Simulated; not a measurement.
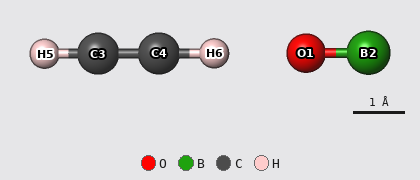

Fig. 1: The structure (ball-and-stick view, seen on its broad side; atoms are numbered from 1 in the order of the input).

# Run report: C2H2BO (charge −1), single-point calculation

C2H2BO, charge −1, computed with RKS wB97M-V/def2-TZVPPD.

The geometry comes from this level: PBE0-D4/def2-TZVPD.

**Input file**
```yaml
crystal:
  periodic: [false, false, false]
  atoms:
    - {symbol: O, position_ang: [-1.919592, -0.924466, 0.155842]}
    - {symbol: B, position_ang: [-3.029549, -1.460068, 0.251380]}
    - {symbol: C, position_ang: [1.785087, 0.859984, -0.146446]}
    - {symbol: C, position_ang: [0.704001, 0.339282, -0.058383]}
    - {symbol: H, position_ang: [2.740878, 1.320345, -0.224337]}
    - {symbol: H, position_ang: [-0.280827, -0.135077, 0.021933]}
basis:
  gaussian: {orbitals: "def2-TZVPPD.json"}
total_charge: -1
hamiltonian: {xc: {name: wB97M-V}}
```

Machine: 2 threads of Arm Neoverse V2, 23 GiB of memory available, shared host.

Run as:
```bash
dft run in.yaml --threads 2 --pin off --events-out ev --progress --plain --max-ram 4352MiB
```

**The program's output**
```
Functional definition: wB97M-V
  name "wB97M-V"
  cite "Mardirossian & Head-Gordon, J. Chem. Phys. 144, 214110 (2016) doi:10.1063/1.4952647"
  cite "Becke, J. Chem. Phys. 107, 8554 (1997) doi:10.1063/1.475007"
  cite "Vydrov & Van Voorhis, J. Chem. Phys. 133, 244103 (2010) doi:10.1063/1.3521275"
  # Of w^i u^j: cxij and so on, Table III.
  parameter omega = 0.3/bohr
  parameter cx = 0.15
  parameter cx01 = 1.007
  parameter cx10 = 0.259
  parameter css00 = 0.443
  parameter css04 = -1.437
  parameter css10 = -4.535
  parameter css20 = -3.390
  parameter css43 = 4.278
  parameter cos00 = 1.000
  parameter cos10 = 1.358
  parameter cos20 = 2.924
  parameter cos21 = -8.812
  parameter cos60 = -1.390
  parameter cos61 = 9.142
  parameter b = 6.0
  parameter c = 0.01
  gx(w, u) = 1 - cx + cx01*u + cx10*w
  gss(w, u) = css00 + css04*u^4 + css10*w + css20*w^2 + css43*w^4*u^3
  gos(w, u) = cos00 + cos10*w + (cos20 + cos21*u)*w^2 + (cos60 + cos61*u)*w^6
  exchange = spin_sum(e_x_unif_sr(omega)*gx(b97_w, b97_u_x)) + cx*exact_x_sr(omega) + exact_x_lr(omega)
  correlation = spin_sum(e_c_pw_mod_same_spin*gss(b97_w, b97_u_same))
      + integral(e_c_pw_mod_opposite_spin*gos(b97_w_opposite, b97_u_opposite)) + vv10(b, c)
815 factors; their error is unknown
255 factors; integrals over basis functions are off by at most 7.6e-5 eV
mean field evaluation 1: about -4827.5832 eV, gradient 2.8e1 eV
mean field evaluation 2: about -4828.1028 eV, gradient 2.8e1 eV
mean field evaluation 4: about -4829.3605 eV, gradient 1.4e0 eV
mean field evaluation 8: about -4829.3717 eV, gradient 5.9e-2 eV
mean field evaluation 16: about -4829.3701 eV, gradient 5.5e-5 eV
mean field -4829.37014091 eV, -177.4760792138 hartree, gradient 5.5e-5 eV, S^2 0.000000; 0 other end points of the search recorded, 0 dependent functions left out
reference -4829.37019311 eV, -177.4760811320 hartree; 14, 14 occupied and 171, 171 virtual orbitals, 815 factors
Total energy: -4829.37019311 eV, -177.4760811320 hartree
```

**Results in brief**

- outcome: converged
- total energy: −4829.3702 eV
- SCF solution under orbital rotations: stable
- wall time: 6.5 s (CPU time 13 s)
- peak memory: 0.36 GiB
